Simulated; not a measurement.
Run report: C$_{2}$H$_{5}$BCl$_{2}$, single-point calculation

System: C$_{2}$H$_{5}$BCl$_{2}$, SMILES CCB(Cl)Cl.
Method: RKS r2SCANh-D4/def2-TZVPP.

The geometry comes from this level: PBE0-D4/def2-TZVP.

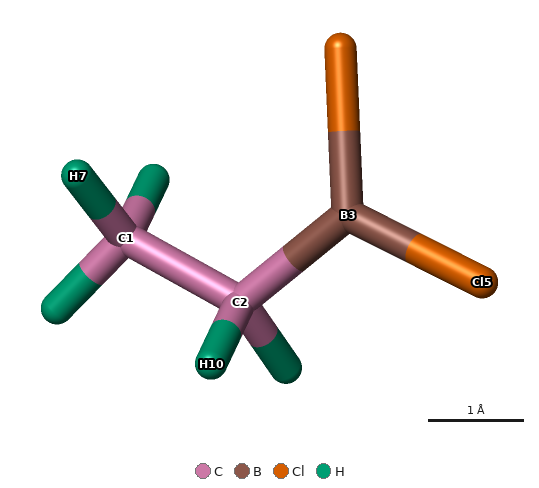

The structure as given in the input (stick view, seen at a tilt; atoms are numbered from 1 in the order of the input). Bond lengths as drawn: B–C 1.56 Å, B–Cl 1.75 Å, C–C 1.52 Å and C–H 1.09 to 1.10 Å.

### Input
```yaml
crystal:
  periodic: [false, false, false]
  atoms:
    - {symbol: C, position_ang: [-0.583364, -0.670951, 0.897651]}
    - {symbol: C, position_ang: [0.477296, 0.210286, 0.255261]}
    - {symbol: B, position_ang: [0.296221, 0.581080, -1.245631]}
    - {symbol: Cl, position_ang: [-1.060922, 0.021570, -2.196355]}
    - {symbol: Cl, position_ang: [1.482188, 1.597002, -2.043075]}
    - {symbol: H, position_ang: [-0.660335, -1.634372, 0.389698]}
    - {symbol: H, position_ang: [-1.568956, -0.203274, 0.852632]}
    - {symbol: H, position_ang: [-0.352325, -0.863766, 1.947236]}
    - {symbol: H, position_ang: [1.472233, -0.247280, 0.344775]}
    - {symbol: H, position_ang: [0.580967, 1.158304, 0.800708]}
basis:
  gaussian: {orbitals: def2-TZVPP}
hamiltonian: {xc: {name: r2SCANh}, dispersion: d4}
output: {orbitals: {seedname: orbitals}}
```

Launch command:
```bash
dft run in.yaml --threads 4 --pin off --events-out ev --progress --plain --max-ram 10444MiB
```

### Log
```
Functional definition: r2SCANh
  name "r2SCANh"
  cite "Bursch, Neugebauer, Ehlert & Grimme, J. Chem. Phys. 156, 134105 (2022) doi:10.1063/5.0086040"
  cite "Furness, Kaplan, Ning, Perdew & Sun, J. Phys. Chem. Lett. 11, 8208 (2020) doi:10.1021/acs.jpclett.0c02405"
  cite "Furness, Kaplan, Ning, Perdew & Sun, J. Phys. Chem. Lett. 11, 9248 (2020) doi:10.1021/acs.jpclett.0c03077"
  parent r2scan
  parameter a = 0.1
  parameter k0 = 0.174
  parameter k1 = 0.065
  parameter a1 = 4.9479
  exchange = (1 - a)*r2scan_x(k0 = k0, k1 = k1, a1 = a1) + a*exact_x
  correlation = r2scan_c
1412 factors; their error is unknown
mean field evaluation 1: about -27869.1457 eV, gradient 6.2e1 eV
mean field evaluation 2: about -27861.9136 eV, gradient 7.9e1 eV
mean field evaluation 4: about -27877.9986 eV, gradient 4.7e0 eV
mean field evaluation 8: about -27878.0542 eV, gradient 5.8e-2 eV
mean field evaluation 16: about -27878.0527 eV, gradient 1.2e-4 eV
mean field -27878.05274840 eV, -1024.4995420809 hartree, gradient 2.9e-5 eV, S^2 0.000000; 0 other end points of the search recorded, 0 dependent functions left out
reference -27878.05275898 eV, -1024.4995424697 hartree; 28, 28 occupied and 219, 219 virtual orbitals, 1412 factors
Total energy: -27878.11448379 eV, -1024.5018108148 hartree
```

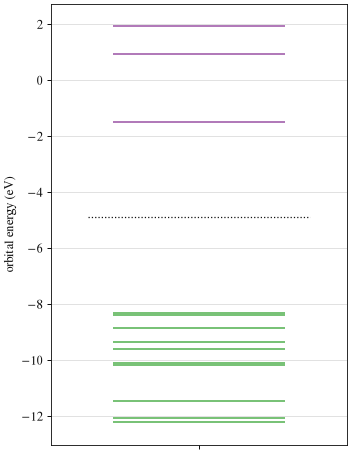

Orbital energies near the frontier; the dotted line parts filled from empty levels, and levels within 0.02 eV of each other stand side by side. Highest filled −8.31 eV, lowest empty −1.48 eV, 6.83 eV apart.

### Summary

| quantity | value |
| --- | --- |
| outcome | converged |
| total energy | −27878.1145 eV |
| mean-field energy | −27878.0528 eV |
| dispersion energy | −0.0617 eV |
| SCF solution under orbital rotations | stable |
| HOMO | −8.31 eV |
| LUMO | −1.48 eV |
| hardware | 4 threads of Arm Neoverse V1, 23 GiB of memory available, shared host |
| wall time | 5.5 s (CPU time 20 s) |
| peak memory | 0.66 GiB |
